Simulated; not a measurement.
## Molecular dynamics of CH5ClSi2 (part 1 of 2)

System: CH5ClSi2.
Method: RKS PBE/6-31G*.

The geometry comes from this level: PBE0-D4/def2-TZVP. Figures and captions count atoms from 1; the log counts them from 0 in places.

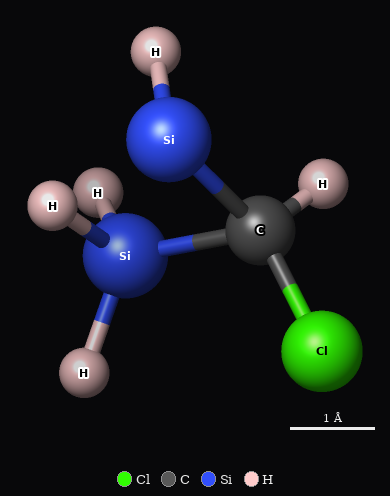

Fig. 1: The input geometry (ball-and-stick view, seen at a tilt).

### Input file
```yaml
crystal:
  periodic: [false, false, false]
  atoms:
    - {symbol: Cl, position_ang: [-0.900409, -0.605453, -2.270970]}
    - {symbol: C, position_ang: [-0.543774, 0.328257, -0.798698]}
    - {symbol: Si, position_ang: [1.306738, 0.924565, -0.631386]}
    - {symbol: Si, position_ang: [-0.129729, -0.691260, 0.680110]}
    - {symbol: H, position_ang: [-1.287075, 1.107669, -0.661896]}
    - {symbol: H, position_ang: [0.919136, 1.722457, 0.616332]}
    - {symbol: H, position_ang: [1.456327, -0.436550, 0.533297]}
    - {symbol: H, position_ang: [-0.168117, -2.157662, 0.498807]}
    - {symbol: H, position_ang: [-0.564698, -0.238423, 2.017307]}
basis:
  gaussian: {orbitals: "6-31G*"}
hamiltonian: {xc: {name: PBE}}
md: {timestep: 0.5 fs, n_steps: 20, ensemble: nvt_nose_hoover, temperature: 700, initial_velocities: maxwell_boltzmann, seed: 394}
```

Run as:
```bash
dft run in.yaml --threads 2 --pin off --events-out ev --progress --plain --max-ram 4352MiB
```

### Log
```
Functional definition: PBE
  name "PBE"
  cite "Perdew, Burke & Ernzerhof, Phys. Rev. Lett. 77, 3865 (1996) doi:10.1103/PhysRevLett.77.3865"
  parent pbe
  parameter kappa = 0.804
  parameter beta = 0.06672455060314922
  exchange = pbe_x(kappa = kappa, mu = beta*pi^2/3)
  correlation = pbe_c(beta = beta)
1022 factors; their error is unknown
mean field evaluation 1: about -29373.3439 eV, gradient 4.4e1 eV
mean field evaluation 2: about -29358.0576 eV, gradient 8.0e1 eV
mean field evaluation 4: about -29378.2243 eV, gradient 3.2e0 eV
mean field evaluation 8: about -29378.1774 eV, gradient 2.1e-1 eV
mean field evaluation 16: about -29378.1775 eV, gradient 2.6e-5 eV
mean field -29378.17748796 eV, -1079.6281094387 hartree, gradient 2.6e-5 eV, S^2 0.000000; 0 other end points of the search recorded, 0 dependent functions left out
the calculation of the forces begins
reference -29378.17752343 eV, -1079.6281107420 hartree; 28, 28 occupied and 54, 54 virtual orbitals, 1022 factors
md step     0: t =     0.00 fs  T =   700.0 K  F+E_penalty+E_count = -29378.17748796 eV  E_kin = 0.633374 eV  conserved = -29377.54411397 eV  (27 SCF iters)
these checks for a lower state are left out or cut short: starts, cluster_reference, orbital_swaps, neighbouring_geometries, increment
1022 factors; their error is unknown
mean field -29378.16125432 eV, -1079.6275128632 hartree, gradient 8.5e-6 eV, S^2 0.000000; 0 other end points of the search recorded, 0 dependent functions left out
[... from here on the field's lines of each further geometry are left out, up to the last ...]
md step     1: t =     0.50 fs  T =   682.4 K  F+E_penalty+E_count = -29378.16125432 eV  E_kin = 0.617426 eV  conserved = -29377.54382799 eV  (29 SCF iters)
md step     2: t =     1.00 fs  T =   636.3 K  F+E_penalty+E_count = -29378.11874080 eV  E_kin = 0.575765 eV  conserved = -29377.54297640 eV  (30 SCF iters)
md step     3: t =     1.50 fs  T =   576.4 K  F+E_penalty+E_count = -29378.06340871 eV  E_kin = 0.521532 eV  conserved = -29377.54188102 eV  (29 SCF iters)
md step     4: t =     2.00 fs  T =   520.5 K  F+E_penalty+E_count = -29378.01207400 eV  E_kin = 0.470985 eV  conserved = -29377.54110079 eV  (30 SCF iters)
md step     5: t =     2.50 fs  T =   481.4 K  F+E_penalty+E_count = -29377.97660290 eV  E_kin = 0.435585 eV  conserved = -29377.54104247 eV  (29 SCF iters)
md step     6: t =     3.00 fs  T =   460.2 K  F+E_penalty+E_count = -29377.95798821 eV  E_kin = 0.416415 eV  conserved = -29377.54161596 eV  (30 SCF iters)
md step     7: t =     3.50 fs  T =   447.9 K  F+E_penalty+E_count = -29377.94758559 eV  E_kin = 0.405312 eV  conserved = -29377.54234111 eV  (29 SCF iters)
md step     8: t =     4.00 fs  T =   432.6 K  F+E_penalty+E_count = -29377.93407535 eV  E_kin = 0.391407 eV  conserved = -29377.54276681 eV  (31 SCF iters)
md step     9: t =     4.50 fs  T =   406.3 K  F+E_penalty+E_count = -29377.91026756 eV  E_kin = 0.367659 eV  conserved = -29377.54274466 eV  (29 SCF iters)
md step    10: t =     5.00 fs  T =   368.5 K  F+E_penalty+E_count = -29377.87566077 eV  E_kin = 0.333449 eV  conserved = -29377.54238912 eV  (29 SCF iters)
md step    11: t =     5.50 fs  T =   324.2 K  F+E_penalty+E_count = -29377.83503022 eV  E_kin = 0.293347 eV  conserved = -29377.54190476 eV  (30 SCF iters)
md step    12: t =     6.00 fs  T =   281.0 K  F+E_penalty+E_count = -29377.79544967 eV  E_kin = 0.254259 eV  conserved = -29377.54145905 eV  (30 SCF iters)
md step    13: t =     6.50 fs  T =   246.3 K  F+E_penalty+E_count = -29377.76367097 eV  E_kin = 0.222837 eV  conserved = -29377.54114925 eV  (31 SCF iters)
md step    14: t =     7.00 fs  T =   225.3 K  F+E_penalty+E_count = -29377.74452117 eV  E_kin = 0.203875 eV  conserved = -29377.54101092 eV  (31 SCF iters)
md step    15: t =     7.50 fs  T =   220.6 K  F+E_penalty+E_count = -29377.74021948 eV  E_kin = 0.199591 eV  conserved = -29377.54104659 eV  (30 SCF iters)
md step    16: t =     8.00 fs  T =   231.5 K  F+E_penalty+E_count = -29377.75025938 eV  E_kin = 0.209495 eV  conserved = -29377.54124368 eV  (31 SCF iters)
md step    17: t =     8.50 fs  T =   254.8 K  F+E_penalty+E_count = -29377.77158385 eV  E_kin = 0.230554 eV  conserved = -29377.54158268 eV  (30 SCF iters)
md step    18: t =     9.00 fs  T =   284.6 K  F+E_penalty+E_count = -29377.79892572 eV  E_kin = 0.257534 eV  conserved = -29377.54203404 eV  (28 SCF iters)
md step    19: t =     9.50 fs  T =   313.4 K  F+E_penalty+E_count = -29377.82534639 eV  E_kin = 0.283549 eV  conserved = -29377.54254682 eV  (30 SCF iters)
the calculation of the forces begins
reference -29377.84318684 eV, -1079.6158240991 hartree; 28, 28 occupied and 54, 54 virtual orbitals, 1022 factors
1022 factors; their error is unknown
mean field evaluation 192: about -29377.8432 eV, gradient 3.5e-4 eV
mean field -29377.84315131 eV, -1079.6158227933 hartree, gradient 1.1e-5 eV, S^2 0.000000; 1 other end points of the search recorded, 0 dependent functions left out
the calculation of the forces begins
reference -29377.84318684 eV, -1079.6158240991 hartree; 28, 28 occupied and 54, 54 virtual orbitals, 1022 factors
md step    20: t =    10.00 fs  T =   332.7 K  F+E_penalty+E_count = -29377.84315131 eV  E_kin = 0.300996 eV  conserved = -29377.54302822 eV  (29 SCF iters)
```

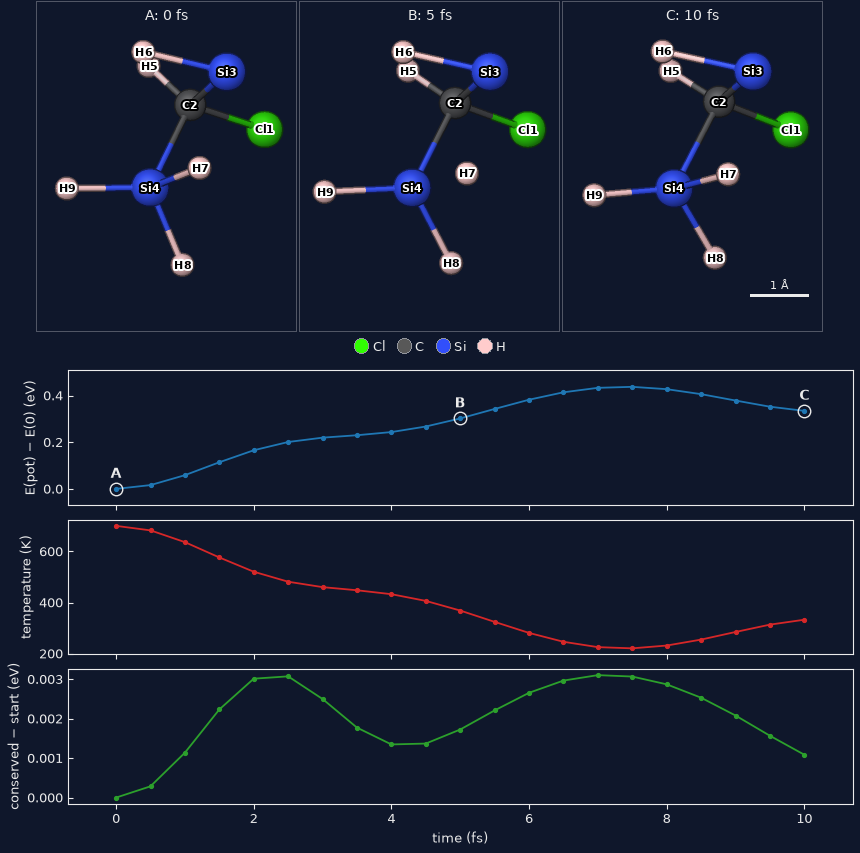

Fig. 2: Frames of the molecular dynamics (ball-and-stick, seen at a tilt) above the curves, on which the letters mark them. The trajectory kept here has 21 frames over 10 fs. The temperature starts at 700 K, ranges from 221 to 700 K and averages 280 K over the second half. The potential energy ends 0.334 eV above its first value. The conserved quantity stays within 0.0031 eV. After an unweighted best fit of the last frame on the first, the root-mean-square displacement is 0.15 Å, and H6 has moved furthest (0.29 Å).

```
Total energy: -29377.84318684 eV, -1079.6158240991 hartree
Atom 0 at    -0.901297    -0.607489    -2.272572 Å, force    -0.185349    -0.294702    -0.453940 eV/Å
Atom 1 at    -0.476319     0.372688    -0.832063 Å, force    -1.921058    -0.211504     0.522797 eV/Å
Atom 2 at     1.298921     0.925196    -0.645254 Å, force     0.411566     0.754492     0.735327 eV/Å
Atom 3 at    -0.136839    -0.699239     0.715517 Å, force     0.986902    -0.211663    -1.369549 eV/Å
Atom 4 at    -1.339921     1.043253    -0.580149 Å, force     0.736209    -0.076272    -0.451077 eV/Å
Atom 5 at     0.571830     1.712703     0.544116 Å, force     0.842567    -0.114265    -0.041446 eV/Å
Atom 6 at     1.503233    -0.554043     0.541273 Å, force    -0.532683     0.235150     0.043845 eV/Å
Atom 7 at    -0.276159    -2.105672     0.265970 Å, force    -0.023506    -0.267994     0.314040 eV/Å
Atom 8 at    -0.460035    -0.351818     2.086424 Å, force    -0.314647     0.186759     0.700004 eV/Å
Dipole moment:    -0.162713    -0.008562     0.491758 e Å
```

### Trajectory as extended XYZ (Å, eV, eV/Å), 21 frames, from step=0 to step=20
```
9
Properties=species:S:1:pos:R:3:forces:R:3 step=0 time_fs=0.0 energy=-29378.17749 temperature=700.0
Cl   -0.9004   -0.6055   -2.2710   -0.1684  -0.3173  -0.5590
C    -0.5438    0.3283   -0.7987    0.0346   0.1426  -0.0023
Si    1.3067    0.9246   -0.6314    0.4047   0.0331  -0.0998
Si   -0.1297   -0.6913    0.6801   -0.0721  -0.1493   0.2779
H    -1.2871    1.1077   -0.6619   -0.2623   0.2825   0.0736
H     0.9191    1.7225    0.6163   -0.0489   0.1793   0.1527
H     1.4563   -0.4365    0.5333    0.1599   0.0003  -0.0615
H    -0.1681   -2.1577    0.4988    0.0187  -0.2544  -0.0398
H    -0.5647   -0.2384    2.0173   -0.0662   0.0833   0.2582
9
Properties=species:S:1:pos:R:3:forces:R:3 step=1 time_fs=0.5 energy=-29378.16125 temperature=682.4
Cl   -0.9003   -0.6053   -2.2707   -0.1744  -0.3242  -0.5590
C    -0.5403    0.3320   -0.8005    0.5671  -0.5419  -0.0710
Si    1.3059    0.9244   -0.6322    0.4466   0.0042  -0.1106
Si   -0.1305   -0.6913    0.6813    0.0253  -0.1628   0.4537
H    -1.2787    1.0841   -0.6585   -0.8135   0.9105   0.1637
H     0.8960    1.7176    0.6057   -0.0226   0.2179   0.2329
H     1.4761   -0.4482    0.5377   -0.0542   0.0535  -0.1000
H    -0.1741   -2.1613    0.4818    0.0170  -0.1437   0.0014
H    -0.5628   -0.2385    2.0370    0.0085  -0.0135  -0.0110
9
Properties=species:S:1:pos:R:3:forces:R:3 step=2 time_fs=1.0 energy=-29378.11874 temperature=636.3
Cl   -0.9003   -0.6052   -2.2705   -0.1798  -0.3299  -0.5574
C    -0.5368    0.3357   -0.8022    1.0858  -1.1858  -0.1541
Si    1.3051    0.9243   -0.6330    0.4865  -0.0124  -0.1126
Si   -0.1312   -0.6914    0.6826    0.1185  -0.1943   0.6132
H    -1.2723    1.0627   -0.6548   -1.3543   1.4969   0.2615
H     0.8727    1.7133    0.5956    0.0070   0.2490   0.3019
H     1.4958   -0.4597    0.5419   -0.2555   0.1063  -0.1353
H    -0.1801   -2.1652    0.4648    0.0168  -0.0277   0.0458
H    -0.5608   -0.2386    2.0566    0.0750  -0.1022  -0.2628
9
Properties=species:S:1:pos:R:3:forces:R:3 step=3 time_fs=1.5 energy=-29378.06341 temperature=576.4
Cl   -0.9002   -0.6052   -2.2703   -0.1844  -0.3351  -0.5552
C    -0.5330    0.3391   -0.8041    1.4887  -1.6905  -0.2317
Si    1.3043    0.9242   -0.6338    0.5233  -0.0150  -0.1040
Si   -0.1319   -0.6915    0.6839    0.2072  -0.2403   0.7498
H    -1.2691    1.0449   -0.6504   -1.7847   1.9451   0.3467
H     0.8495    1.7095    0.5863    0.0408   0.2711   0.3571
H     1.5149   -0.4710    0.5458   -0.4399   0.1570  -0.1662
H    -0.1860   -2.1693    0.4480    0.0179   0.0878   0.0923
H    -0.5587   -0.2389    2.0756    0.1311  -0.1801  -0.4888
9
Properties=species:S:1:pos:R:3:forces:R:3 step=4 time_fs=2.0 energy=-29378.01207 temperature=520.5
Cl   -0.9002   -0.6051   -2.2701   -0.1878  -0.3404  -0.5530
C    -0.5290    0.3422   -0.8059    1.6711  -1.9670  -0.2788
Si    1.3035    0.9241   -0.6346    0.5565  -0.0028  -0.0834
Si   -0.1326   -0.6917    0.6852    0.2912  -0.2963   0.8595
H    -1.2701    1.0317   -0.6452   -2.0015   2.1678   0.3951
H     0.8264    1.7065    0.5778    0.0796   0.2829   0.3966
H     1.5329   -0.4819    0.5493   -0.6050   0.2042  -0.1919
H    -0.1918   -2.1731    0.4313    0.0201   0.1973   0.1399
H    -0.5563   -0.2396    2.0935    0.1759  -0.2458  -0.6840
9
Properties=species:S:1:pos:R:3:forces:R:3 step=5 time_fs=2.5 energy=-29377.97660 temperature=481.4
Cl   -0.9002   -0.6051   -2.2700   -0.1902  -0.3462  -0.5513
C    -0.5246    0.3449   -0.8078    1.5681  -1.9735  -0.2753
Si    1.3029    0.9240   -0.6354    0.5857   0.0242  -0.0504
Si   -0.1333   -0.6918    0.6866    0.3702  -0.3571   0.9403
H    -1.2760    1.0238   -0.6390   -1.9410   2.1240   0.3874
H     0.8035    1.7041    0.5703    0.1239   0.2839   0.4194
H     1.5494   -0.4923    0.5523   -0.7492   0.2468  -0.2117
H    -0.1976   -2.1764    0.4150    0.0231   0.2966   0.1873
H    -0.5535   -0.2410    2.1097    0.2093  -0.2987  -0.8457
9
Properties=species:S:1:pos:R:3:forces:R:3 step=6 time_fs=3.0 energy=-29377.95799 temperature=460.2
Cl   -0.9001   -0.6051   -2.2699   -0.1913  -0.3524  -0.5501
C    -0.5199    0.3472   -0.8098    1.1864  -1.7359  -0.2148
Si    1.3022    0.9238   -0.6362    0.6105   0.0650  -0.0053
Si   -0.1340   -0.6920    0.6882    0.4441  -0.4176   0.9913
H    -1.2865    1.0209   -0.6320   -1.6095   1.8396   0.3186
H     0.7809    1.7023    0.5637    0.1736   0.2744   0.4257
H     1.5642   -0.5022    0.5548   -0.8723   0.2837  -0.2255
H    -0.2034   -2.1790    0.3991    0.0266   0.3823   0.2333
H    -0.5501   -0.2430    2.1238    0.2318  -0.3391  -0.9732
```

Run time: the run behind this (9 atoms in its input) needed 36 s on 2 threads of Arm Neoverse V1. The host was shared, so the time is rough. The program was a development build.
